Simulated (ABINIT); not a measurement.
# Bands of BeTe along high-symmetry lines

BeTe in the cubic space group F4̄3m, with a = 5.540 Å. The plot shows bands computed with LDA in ABINIT (a plane-wave cutoff of 1034 eV). Dots are the computed points. Zero is the top of the valence band.

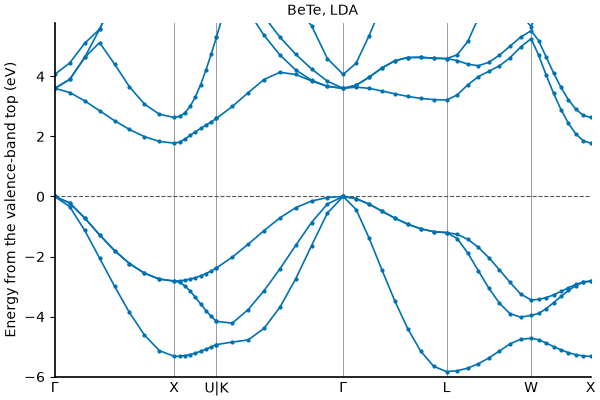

On the lines shown, the highest filled state is at Γ, the lowest empty one at X. The gap between them is 1.77 eV and indirect; the smallest vertical gap is 3.60 eV, at Γ. The top valence bands (3 of them) reach down to −5.8 eV. Gaps from LDA tend to fall short of measured ones, often by a third or more. The run leaves out spin–orbit coupling, which for Te splits and shifts bands noticeably.

```
point  highest filled (eV)  lowest empty (eV)  difference (eV)
    Γ                 0.00               3.60             3.60
    X                −2.82               1.77             4.59
    U                −2.38               2.60             4.98
    K                −2.38               2.60             4.98
    L                −1.20               3.21             4.42
    W                −3.45               5.26             8.70
```

Measured cost of this study's runs, whether or not they are used above (ABINIT, LDA, BeTe, 2 atoms, cutoff 38 Ha), all on 1 thread of Arm Neoverse V1, shared host:

| run | k-mesh | wall time |
| --- | --- | --- |
| SCF | 6×6×6 | 24 s |
| bands | – | 38 s |

Each time is that of one step. Some steps read the files of earlier runs, which need not all be listed here.
